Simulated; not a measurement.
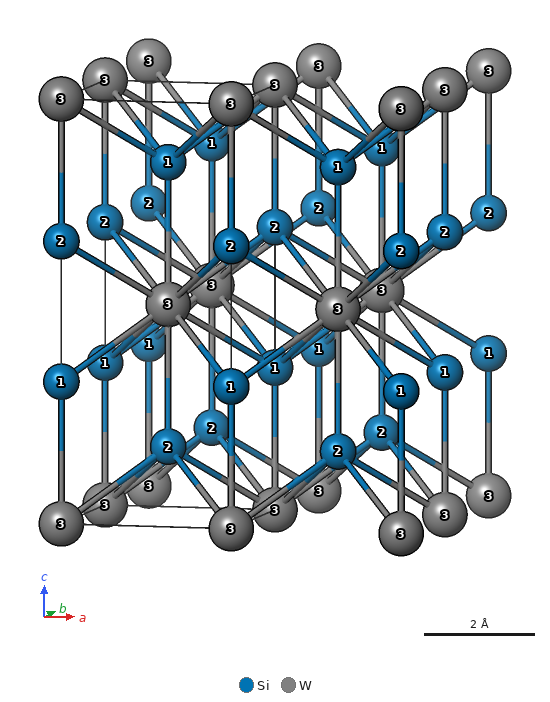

Fig. 1: The structure as given in the input (ball-and-stick view of the cell 2 times as large as that of the calculation, set on its symmetry axes, repeated 2 × 2 × 1, seen slightly off an axis; atoms are numbered from 1 in the order of the input). An atom can appear more than once, as a periodic image.

# WSi2: molecular dynamics (part 1 of 2)

- system: WSi2 (3 atoms in the cell)
- method: DFT, PBE, PAW with the program's default frozen-core files, scalar-relativistic, no spin polarisation

The structure derives from an entry of the Crystallography Open Database. It belongs to a series of runs on one base structure; here: 30 steps of 2.0 fs from 800 K. Figures and captions count atoms from 1; the log counts them from 0 in places.

### Log
```
Warning: md: disabling space-group detection — thermal motion breaks the input geometry's symmetry, so no spatial operation reduces the k-mesh or symmetrises the density; time reversal is kept, so that k and −k are solved as one point where they differ and the mesh holds both, and exact exchange and, on two spinor components, a DFT+U term hold to it where the run has them: on two components no moment then forms, and a state that bears one, which a typed moment (crystal.atoms[].spin; refused beside efield: under a hybrid functional) reaches, can lie lower, under hf by electronvolts; crystal.symmetry.detect: false (a key that needs symmetry detection or time reversal refuses this as the deck is read) with time_reversal: false beside it drops time reversal too
Warning: output.stress: scf.convergence.dr2_threshold = 3e-9 eV (the default of an md: trajectory) is looser than the 3e-10 eV advised for a printed stress (1e-10 eV for each atom of the cell: 3). What an SCF threshold leaves in a stress goes as its square root, and in the free energy as the threshold itself, and one threshold admits the most on a small cell: of the crystals measured, under no hybrid functional and no lock of the moments, on runs that ended without the residual-converged pass, on stresses that held no estimate of that error, the worst erred by over 100 MPa in a component at 1e-7 eV an atom and by under 5 at 1e-10. Set scf.convergence.dr2_threshold to 3e-10 eV or tighter. The threshold is an SCF's pass mark: one that does not reach it within its budget of iterations ends unconverged, or closes short of it on a stop that the run arms, and scf.convergence.dr2_threshold's page says what that costs each kind of run
Engine: dft, aarch64-unknown-linux-gnu
Pseudopotentials: kind: paw
Pseudopotential: Si, paw, valence charge 4, recommended cutoff 420 eV (normal), Si.paw
Pseudopotential: W, paw, valence charge 14, recommended cutoff 420 eV (normal), W.paw
Functional definition: PBE
  parameter kappa = 0.804
  parameter beta = 0.06672455060314922
  exchange = pbe_x(kappa = kappa, mu = beta*pi^2/3)
  correlation = pbe_c(beta = beta)
Crystal: 3 atoms, lattice volume = 40.436 Å³
Basis set: ecut = 420 eV, 793 PW (Γ), exchange–correlation on 64×64×64 points (8 copies of the dense FFT grid, shifted against one another)
Bands: 15, of which v1, the nominal top of the filled ones, is band 11 counted from 1 (10 counted from 0)
Symmetry: 1 space group operations
k-points: 148 of 288 (time reversal used)
Non-local potential: Si, projectors of the file, l = 0: 2, l = 1: 2, l = 2: 2
Non-local potential: W, projectors of the file, l = 0: 3, l = 1: 2, l = 2: 2, l = 3: 1
PAW form: soft (Blöchl's): semilocal exchange-correlation on the pseudo side does not see the compensation charge
PAW one-centre angular grid: Si, 110 points (default); XC on 64 Gauss nodes
PAW one-centre angular grid: W, 590 points (default); XC on 64 Gauss nodes
Initial density: superposition of atomic densities (neutral atoms: chi_scale 0, normalization atom), corrected by the library's trained network
Initial wavefunctions: pseudopotential atomic-orbital guess
Functional: x = pbe(κ = 0.804, μ = 0.2195149727645171), c = pbe(β = 0.06672455060314922)
SCF iter   1: F=—  HF=-11657.458907 eV  |F-HF|=—  |Δ(HF+E_count)|=         —  Δρ=3.38e-3  dr2=1.84e-3  ethr=1.77e-3  ⟨swp⟩=5.1  Hψ=12857  notcnv=0
preconditioner: auto → none  [insulator: Δε(μ)=0.276 eV  Ē_g=8.129 eV  σ=0.080 eV  W_gap=0.69  n_scr=10 (ndim 8)  ℏωp=21.8 eV  f_vac=0.000  D(μ)=0.18/eV (n_scr^D=0)  ε∞_Penn≈8.2]
SCF iter   2: F=—  HF=-11657.459176 eV  |F-HF|=—  |Δ(HF+E_count)|=   2.69e-4  Δρ=1.65e-3  dr2=2.98e-4  ethr=8.36e-6  ⟨swp⟩=2.1  Hψ=4748  notcnv=0
SCF iter   3: F=—  HF=-11657.459376 eV  |F-HF|=—  |Δ(HF+E_count)|=   2.00e-4  Δρ=3.92e-4  dr2=2.42e-5  ethr=1.35e-6  ⟨swp⟩=1.0  Hψ=2226  notcnv=0
SCF iter   4: F=—  HF=-11657.459394 eV  |F-HF|=—  |Δ(HF+E_count)|=   1.76e-5  Δρ=2.68e-5  dr2=1.97e-7  ethr=1.10e-7  ⟨swp⟩=2.3  Hψ=3145  notcnv=0
SCF iter   5: F=—  HF=-11657.459393 eV  |F-HF|=—  |Δ(HF+E_count)|=   5.50e-7  Δρ=6.48e-6  dr2=6.15e-9  ethr=8.97e-10  ⟨swp⟩=2.3  Hψ=3183  notcnv=0
SCF iter   6: F=-11657.459393 eV  HF=-11657.459393 eV  |F-HF|=4.00e-11  |Δ(HF+E_count)|=   3.32e-9  Δρ=1.07e-6  dr2=1.31e-10  ethr=1.36e-11  ⟨swp⟩=4.2  Hψ=7189  notcnv=0
SCF 1 converged in 6 iterations: F = -11657.459393 eV  dr2 = 1.31e-10
  greatest PAW one-centre occupation: 0.999 electrons in one spin orbital (limit 2), on the W atom at site 2 (counted from 0), in its partial waves of l = 0
md step     0: t =     0.00 fs  T =   533.3 K  F+E_penalty+E_count = -11657.45939348 eV  E_kin = 0.206816 eV  P_inst = 3.8137 GPa  (6 SCF iters)
Initial density: handed on by an earlier stage of this run
Initial wavefunctions: those handed on with the density
iter 1 solved again at ethr=3.69e-6 eV; its pass at ethr=3.10e-3 eV (dr2=8.13e-4 eV) is discarded
SCF iter   1: F=—  HF=-11657.456839 eV  |F-HF|=—  |Δ(HF+E_count)|=         —  Δρ=1.30e-3  dr2=1.09e-3  ethr=3.69e-6  ⟨swp⟩=2.0  Hψ=13031  notcnv=0
preconditioner: auto → none  [insulator: Δε(μ)=0.260 eV  Ē_g=8.128 eV  σ=0.080 eV  W_gap=0.65  n_scr=10 (ndim 8)  ℏωp=21.8 eV  f_vac=0.000  D(μ)=0.21/eV (n_scr^D=0)  ε∞_Penn≈8.2]
SCF iter   2: F=—  HF=-11657.456488 eV  |F-HF|=—  |Δ(HF+E_count)|=   3.52e-4  Δρ=4.30e-4  dr2=3.82e-5  ethr=3.69e-6  ⟨swp⟩=2.0  Hψ=3235  notcnv=0
SCF iter   3: F=—  HF=-11657.456494 eV  |F-HF|=—  |Δ(HF+E_count)|=   5.95e-6  Δρ=1.89e-4  dr2=6.38e-6  ethr=1.73e-7  ⟨swp⟩=2.5  Hψ=3555  notcnv=0
SCF iter   4: F=—  HF=-11657.456492 eV  |F-HF|=—  |Δ(HF+E_count)|=   1.10e-6  Δρ=5.11e-5  dr2=8.98e-7  ethr=2.90e-8  ⟨swp⟩=2.5  Hψ=3335  notcnv=0
SCF iter   5: F=—  HF=-11657.456491 eV  |F-HF|=—  |Δ(HF+E_count)|=   1.02e-6  Δρ=7.36e-6  dr2=1.89e-8  ethr=4.08e-9  ⟨swp⟩=2.0  Hψ=3136  notcnv=0
SCF iter   6: F=-11657.456491 eV  HF=-11657.456491 eV  |F-HF|=2.00e-11  |Δ(HF+E_count)|=   1.66e-9  Δρ=1.80e-6  dr2=5.57e-10  ethr=1.36e-11  ⟨swp⟩=5.0  Hψ=8000  notcnv=0
SCF 2 converged in 6 iterations: F = -11657.456491 eV  dr2 = 5.57e-10
md step     1: t =     2.00 fs  T =   606.1 K  F+E_penalty+E_count = -11657.45649141 eV  E_kin = 0.235044 eV  P_inst = 3.7503 GPa  (6 SCF iters)
[... from here on the SCF iterations and repeated set-up lines of each step are left out, up to the last step ...]
SCF 3 converged in 6 iterations: F = -11657.446101 eV  dr2 = 6.10e-10
md step     2: t =     4.00 fs  T =   563.6 K  F+E_penalty+E_count = -11657.44610068 eV  E_kin = 0.218536 eV  P_inst = 3.6496 GPa  (6 SCF iters)
SCF 4 converged in 6 iterations: F = -11657.429770 eV  dr2 = 1.80e-10
md step     3: t =     6.00 fs  T =   408.7 K  F+E_penalty+E_count = -11657.42977047 eV  E_kin = 0.158487 eV  P_inst = 3.5151 GPa  (6 SCF iters)
SCF 5 converged in 6 iterations: F = -11657.409472 eV  dr2 = 1.40e-10
md step     4: t =     8.00 fs  T =   358.6 K  F+E_penalty+E_count = -11657.40947154 eV  E_kin = 0.139074 eV  P_inst = 3.5299 GPa  (6 SCF iters)
SCF 6 converged in 4 iterations: F = -11657.387863 eV  dr2 = 1.20e-9
md step     5: t =    10.00 fs  T =   245.2 K  F+E_penalty+E_count = -11657.38786269 eV  E_kin = 0.095099 eV  P_inst = 3.5140 GPa  (4 SCF iters)
SCF 7 converged in 5 iterations: F = -11657.369148 eV  dr2 = 4.23e-11
md step     6: t =    12.00 fs  T =   151.8 K  F+E_penalty+E_count = -11657.36914809 eV  E_kin = 0.058861 eV  P_inst = 3.5508 GPa  (5 SCF iters)
SCF 8 converged in 4 iterations: F = -11657.355106 eV  dr2 = 7.55e-10
md step     7: t =    14.00 fs  T =   131.7 K  F+E_penalty+E_count = -11657.35510644 eV  E_kin = 0.051062 eV  P_inst = 3.6742 GPa  (4 SCF iters)
SCF 9 converged in 4 iterations: F = -11657.346184 eV  dr2 = 6.91e-10
md step     8: t =    16.00 fs  T =   147.3 K  F+E_penalty+E_count = -11657.34618436 eV  E_kin = 0.057135 eV  P_inst = 3.8444 GPa  (4 SCF iters)
SCF 10 converged in 5 iterations: F = -11657.341798 eV  dr2 = 7.67e-11
md step     9: t =    18.00 fs  T =   158.1 K  F+E_penalty+E_count = -11657.34179813 eV  E_kin = 0.061293 eV  P_inst = 3.9948 GPa  (5 SCF iters)
SCF 11 converged in 6 iterations: F = -11657.343239 eV  dr2 = 1.47e-10
md step    10: t =    20.00 fs  T =   301.7 K  F+E_penalty+E_count = -11657.34323949 eV  E_kin = 0.117005 eV  P_inst = 4.2424 GPa  (6 SCF iters)
SCF 12 converged in 5 iterations: F = -11657.348876 eV  dr2 = 5.06e-11
md step    11: t =    22.00 fs  T =   386.7 K  F+E_penalty+E_count = -11657.34887575 eV  E_kin = 0.149973 eV  P_inst = 4.4315 GPa  (5 SCF iters)
SCF 13 converged in 4 iterations: F = -11657.354955 eV  dr2 = 1.44e-10
md step    12: t =    24.00 fs  T =   414.9 K  F+E_penalty+E_count = -11657.35495456 eV  E_kin = 0.160905 eV  P_inst = 4.5869 GPa  (4 SCF iters)
SCF 14 converged in 4 iterations: F = -11657.359686 eV  dr2 = 6.36e-10
md step    13: t =    26.00 fs  T =   438.9 K  F+E_penalty+E_count = -11657.35968557 eV  E_kin = 0.170183 eV  P_inst = 4.7544 GPa  (4 SCF iters)
SCF 15 converged in 3 iterations: F = -11657.361934 eV  dr2 = 2.80e-9
md step    14: t =    28.00 fs  T =   335.0 K  F+E_penalty+E_count = -11657.36193350 eV  E_kin = 0.129922 eV  P_inst = 4.8026 GPa  (3 SCF iters)
SCF 16 converged in 4 iterations: F = -11657.363975 eV  dr2 = 2.39e-9
md step    15: t =    30.00 fs  T =   517.8 K  F+E_penalty+E_count = -11657.36397509 eV  E_kin = 0.200800 eV  P_inst = 5.1568 GPa  (4 SCF iters)
SCF 17 converged in 5 iterations: F = -11657.365756 eV  dr2 = 1.13e-10
md step    16: t =    32.00 fs  T =   547.0 K  F+E_penalty+E_count = -11657.36575628 eV  E_kin = 0.212098 eV  P_inst = 5.3647 GPa  (5 SCF iters)
SCF 18 converged in 5 iterations: F = -11657.365285 eV  dr2 = 7.97e-10
md step    17: t =    34.00 fs  T =   557.6 K  F+E_penalty+E_count = -11657.36528469 eV  E_kin = 0.216222 eV  P_inst = 5.5269 GPa  (5 SCF iters)
SCF 19 converged in 4 iterations: F = -11657.361969 eV  dr2 = 6.83e-10
md step    18: t =    36.00 fs  T =   612.1 K  F+E_penalty+E_count = -11657.36196892 eV  E_kin = 0.237347 eV  P_inst = 5.7364 GPa  (4 SCF iters)
SCF 20 converged in 4 iterations: F = -11657.353212 eV  dr2 = 1.20e-9
md step    19: t =    38.00 fs  T =   571.2 K  F+E_penalty+E_count = -11657.35321182 eV  E_kin = 0.221496 eV  P_inst = 5.9038 GPa  (4 SCF iters)
SCF 21 converged in 6 iterations: F = -11657.340576 eV  dr2 = 1.16e-10
md step    20: t =    40.00 fs  T =   490.5 K  F+E_penalty+E_count = -11657.34057563 eV  E_kin = 0.190211 eV  P_inst = 6.0463 GPa  (6 SCF iters)
SCF 22 converged in 5 iterations: F = -11657.326999 eV  dr2 = 9.67e-11
md step    21: t =    42.00 fs  T =   550.9 K  F+E_penalty+E_count = -11657.32699943 eV  E_kin = 0.213626 eV  P_inst = 6.3225 GPa  (5 SCF iters)
SCF 23 converged in 4 iterations: F = -11657.311548 eV  dr2 = 7.96e-10
md step    22: t =    44.00 fs  T =   372.8 K  F+E_penalty+E_count = -11657.31154835 eV  E_kin = 0.144548 eV  P_inst = 6.3714 GPa  (4 SCF iters)
SCF 24 converged in 5 iterations: F = -11657.300059 eV  dr2 = 3.45e-11
md step    23: t =    46.00 fs  T =   211.6 K  F+E_penalty+E_count = -11657.30005873 eV  E_kin = 0.082045 eV  P_inst = 6.3785 GPa  (5 SCF iters)
SCF 25 converged in 4 iterations: F = -11657.294453 eV  dr2 = 1.03e-9
md step    24: t =    48.00 fs  T =   183.4 K  F+E_penalty+E_count = -11657.29445339 eV  E_kin = 0.071128 eV  P_inst = 6.4324 GPa  (4 SCF iters)
SCF 26 converged in 4 iterations: F = -11657.290800 eV  dr2 = 2.50e-10
md step    25: t =    50.00 fs  T =   239.4 K  F+E_penalty+E_count = -11657.29079968 eV  E_kin = 0.092849 eV  P_inst = 6.5473 GPa  (4 SCF iters)
SCF 27 converged in 4 iterations: F = -11657.288477 eV  dr2 = 9.03e-10
md step    26: t =    52.00 fs  T =   281.0 K  F+E_penalty+E_count = -11657.28847718 eV  E_kin = 0.108965 eV  P_inst = 6.6325 GPa  (4 SCF iters)
SCF 28 converged in 4 iterations: F = -11657.291111 eV  dr2 = 1.24e-9
md step    27: t =    54.00 fs  T =   247.5 K  F+E_penalty+E_count = -11657.29111136 eV  E_kin = 0.095976 eV  P_inst = 6.5640 GPa  (4 SCF iters)
SCF 29 converged in 4 iterations: F = -11657.301380 eV  dr2 = 1.46e-9
md step    28: t =    56.00 fs  T =   371.9 K  F+E_penalty+E_count = -11657.30137997 eV  E_kin = 0.144203 eV  P_inst = 6.5472 GPa  (4 SCF iters)
SCF 30 converged in 4 iterations: F = -11657.315442 eV  dr2 = 1.54e-9
md step    29: t =    58.00 fs  T =   316.7 K  F+E_penalty+E_count = -11657.31544234 eV  E_kin = 0.122795 eV  P_inst = 6.2825 GPa  (4 SCF iters)
iter 1 solved again at ethr=2.11e-6 eV; its pass at ethr=3.10e-3 eV (dr2=4.63e-4 eV) is discarded
SCF iter   1: F=—  HF=-11657.331045 eV  |F-HF|=—  |Δ(HF+E_count)|=         —  Δρ=9.26e-4  dr2=6.09e-4  ethr=2.11e-6  ⟨swp⟩=2.0  Hψ=13587  notcnv=0
preconditioner: auto → Kerker (q_TF=auto, 2.465 Å⁻¹)  [metal: Δε(μ)=0.158 eV  Ē_g=8.139 eV  σ=0.080 eV  W_gap=0.44  n_scr=10 (ndim 8)  ℏωp=21.8 eV  f_vac=0.000  D(μ)=0.19/eV (n_scr^D=0)]
SCF iter   2: F=—  HF=-11657.330929 eV  |F-HF|=—  |Δ(HF+E_count)|=   1.16e-4  Δρ=5.34e-4  dr2=2.02e-4  ethr=2.11e-6  ⟨swp⟩=1.1  Hψ=2273  notcnv=0
SCF iter   3: F=—  HF=-11657.330865 eV  |F-HF|=—  |Δ(HF+E_count)|=   6.42e-5  Δρ=6.89e-5  dr2=3.65e-6  ethr=9.19e-7  ⟨swp⟩=2.0  Hψ=3063  notcnv=0
SCF iter   4: F=—  HF=-11657.330867 eV  |F-HF|=—  |Δ(HF+E_count)|=   2.29e-6  Δρ=2.47e-5  dr2=1.92e-7  ethr=1.66e-8  ⟨swp⟩=2.0  Hψ=3211  notcnv=0
SCF iter   5: F=—  HF=-11657.330867 eV  |F-HF|=—  |Δ(HF+E_count)|=   5.88e-7  Δρ=4.49e-6  dr2=9.63e-9  ethr=8.71e-10  ⟨swp⟩=2.1  Hψ=3160  notcnv=0
SCF iter   6: F=-11657.330867 eV  HF=-11657.330867 eV  |F-HF|=1.44e-10  |Δ(HF+E_count)|=   1.63e-9  Δρ=7.02e-7  dr2=2.61e-10  ethr=1.36e-11  ⟨swp⟩=4.9  Hψ=7667  notcnv=0
SCF 31 converged in 6 iterations: F = -11657.330867 eV  dr2 = 2.61e-10
md step    30: t =    60.00 fs  T =   377.1 K  F+E_penalty+E_count = -11657.33086651 eV  E_kin = 0.146243 eV  P_inst = 6.1008 GPa  (6 SCF iters)
```

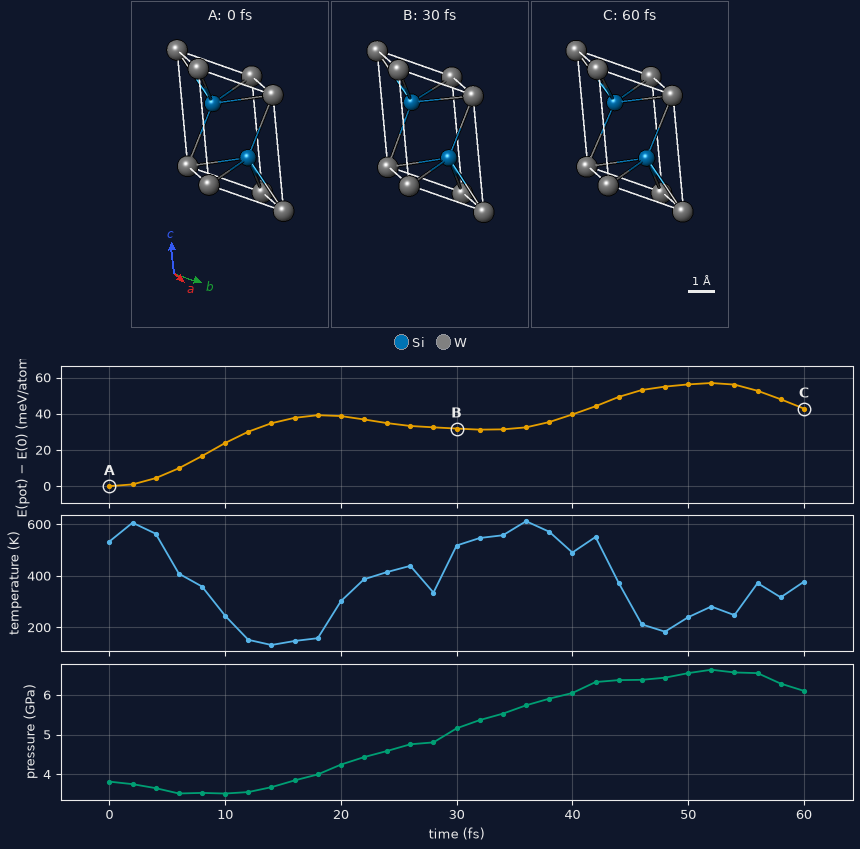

Fig. 2: Frames of the molecular dynamics (ball-and-stick, reduced simulation cell, seen slightly off an axis) above the curves, on which the letters mark them. The trajectory kept here has 31 frames over 60 fs. The temperature starts at 533 K, ranges from 132 to 612 K and averages 403 K over the second half. The potential energy ends 42.8 meV/atom above its first value. With the common drift removed, the root-mean-square displacement is 0.07 Å.

```
SCF converged after 6 iterations
Free energy (F): -11657.330867 eV
Harris-Foulkes:  -11657.330867 eV  (|F-HF|=1.44e-10)
Internal energy: -11657.326365 eV  (E = F + TS)
E sigma→0 (E₀):  -11657.328616 eV
Entropy (-TS):   -0.004502 eV (-1.501 meV/atom)
Fermi energy:    16.702296 eV
--- Per-component energies (eV) ---
  E_band       = -80.664882
  E_kinetic    = 542.290835
  E_local      = -956.565940  (includes V_loc(G=0)·N_el)
  E_nonlocal   = 51.016048
  E_hartree    = 376.182843
  E_xc         = -382.290031
  E_vxc        = -339.057947  (∫ρ·V_xc dr)
  E_paw        = -9588.453258  (= ΣΔE_a)
  E_vpaw       = -130.713555  (= ΣTr[D̂ρ^β])
  E_aug_tail   = -0.000055  (compensation charges beyond the density's cutoff)
  E_ewald      = -1699.506807
  E_smearing   = -0.004502  (= −TS)
  E_closure    = 0.000000  (closes the sum)
  Σ components = -11657.330867   (vs F -11657.330867, Δ=0.00e0)
--- Forces (eV/Å), atoms counted from 1 ---
  atom   1  Si    -0.54793526    -0.73207437    -1.54091730
  atom   2  Si    -0.10494163     0.42663084     0.70319863
  atom   3  W      0.65287757     0.30544286     0.83771692
  max |Σ_I F_I| component: 1.75e-6 eV/Å
--- Stress (GPa, compression-positive) ---
        5.354159       0.602834       0.727743
        0.602834       5.210064       1.340666
        0.727743       1.340666       6.579174
  P = ⅓ Tr σ = 5.7145 GPa (57.145 kbar)
--- MD trajectory: 30 steps, t = 0.0 → 60.0 fs ---
  final state: T = 377.1 K   F+E_penalty+E_count = -11657.33086651 eV   E_kin = 0.146243 eV
```

### File md.tsv
```
# step	time_fs	lagrangian_ev	e_kin_ev	conserved_ev	temperature_k	n_scf	instantaneous_pressure_gpa	pulay_correction_pressure_gpa	volume_ang3	basis_selection	selection_volumetric_strain	selection_max_deviatoric_strain	pulay_correction_read	pulay_correction_kernel_widenings	a_ang	b_ang	c_ang	alpha_deg	beta_deg	gamma_deg	quantum_kinetic_energy_ev	gyration_radius_ang	target_temperature_k	e_deformation_potential
0	0.000000	-1.1657459393e4	2.0681599829e-1	nan	533.3333	6	3.8137345559e0	4.8921908832e-2	nan	nan	nan	nan	nan	nan	nan	nan	nan	nan	nan	nan	nan	nan	nan	0.0000000000e0
1	2.000000	-1.1657456491e4	2.3504422401e-1	nan	606.1278	6	3.7503148783e0	4.8796083593e-2	nan	nan	nan	nan	nan	nan	nan	nan	nan	nan	nan	nan	nan	nan	nan	0.0000000000e0
2	4.000000	-1.1657446101e4	2.1853646268e-1	nan	563.5579	6	3.6496048183e0	4.8687993038e-2	nan	nan	nan	nan	nan	nan	nan	nan	nan	nan	nan	nan	nan	nan	nan	0.0000000000e0
3	6.000000	-1.1657429770e4	1.5848668970e-1	nan	408.7026	6	3.5151380439e0	4.8616013999e-2	nan	nan	nan	nan	nan	nan	nan	nan	nan	nan	nan	nan	nan	nan	nan	0.0000000000e0
4	8.000000	-1.1657409472e4	1.3907365276e-1	nan	358.6406	6	3.5299432998e0	4.8571128873e-2	nan	nan	nan	nan	nan	nan	nan	nan	nan	nan	nan	nan	nan	nan	nan	0.0000000000e0
5	10.000000	-1.1657387863e4	9.5098914109e-2	nan	245.2393	4	3.5140475015e0	4.8558759448e-2	nan	nan	nan	nan	nan	nan	nan	nan	nan	nan	nan	nan	nan	nan	nan	0.0000000000e0
6	12.000000	-1.1657369148e4	5.8861236765e-2	nan	151.7903	5	3.5507828835e0	4.8586742582e-2	nan	nan	nan	nan	nan	nan	nan	nan	nan	nan	nan	nan	nan	nan	nan	0.0000000000e0
7	14.000000	-1.1657355106e4	5.1061847044e-2	nan	131.6774	4	3.6742075227e0	4.8641272555e-2	nan	nan	nan	nan	nan	nan	nan	nan	nan	nan	nan	nan	nan	nan	nan	0.0000000000e0
8	16.000000	-1.1657346184e4	5.7135373349e-2	nan	147.3397	4	3.8443582016e0	4.8713809810e-2	nan	nan	nan	nan	nan	nan	nan	nan	nan	nan	nan	nan	nan	nan	nan	0.0000000000e0
9	18.000000	-1.1657341798e4	6.1293016661e-2	nan	158.0613	5	3.9948339248e0	4.8780926573e-2	nan	nan	nan	nan	nan	nan	nan	nan	nan	nan	nan	nan	nan	nan	nan	0.0000000000e0
10	20.000000	-1.1657343239e4	1.1700539841e-1	nan	301.7314	6	4.2424118169e0	4.8828236392e-2	nan	nan	nan	nan	nan	nan	nan	nan	nan	nan	nan	nan	nan	nan	nan	0.0000000000e0
11	22.000000	-1.1657348876e4	1.4997340710e-1	nan	386.7487	5	4.4314541645e0	4.8871633057e-2	nan	nan	nan	nan	nan	nan	nan	nan	nan	nan	nan	nan	nan	nan	nan	0.0000000000e0
12	24.000000	-1.1657354955e4	1.6090473396e-1	nan	414.9382	4	4.5868870116e0	4.8919059919e-2	nan	nan	nan	nan	nan	nan	nan	nan	nan	nan	nan	nan	nan	nan	nan	0.0000000000e0
13	26.000000	-1.1657359686e4	1.7018327484e-1	nan	438.8655	4	4.7544357768e0	4.8974539912e-2	nan	nan	nan	nan	nan	nan	nan	nan	nan	nan	nan	nan	nan	nan	nan	0.0000000000e0
14	28.000000	-1.1657361934e4	1.2992181898e-1	nan	335.0400	3	4.8026040879e0	4.9045423427e-2	nan	nan	nan	nan	nan	nan	nan	nan	nan	nan	nan	nan	nan	nan	nan	0.0000000000e0
15	30.000000	-1.1657363975e4	2.0080033943e-1	nan	517.8203	4	5.1568017792e0	4.9149554595e-2	nan	nan	nan	nan	nan	nan	nan	nan	nan	nan	nan	nan	nan	nan	nan	0.0000000000e0
```

Cost: the run behind this (3 atoms in its input) took 89 s of wall time on 2 threads of Arm Neoverse V2, with a peak memory of 0.46 GiB. The command was `dft run input.yaml --threads 2 --pin off --max-ram 6144MiB --backend cpu --events-out ev --progress --plain --runs-dir out`. The host was shared, so the time is rough. The program was a development build.
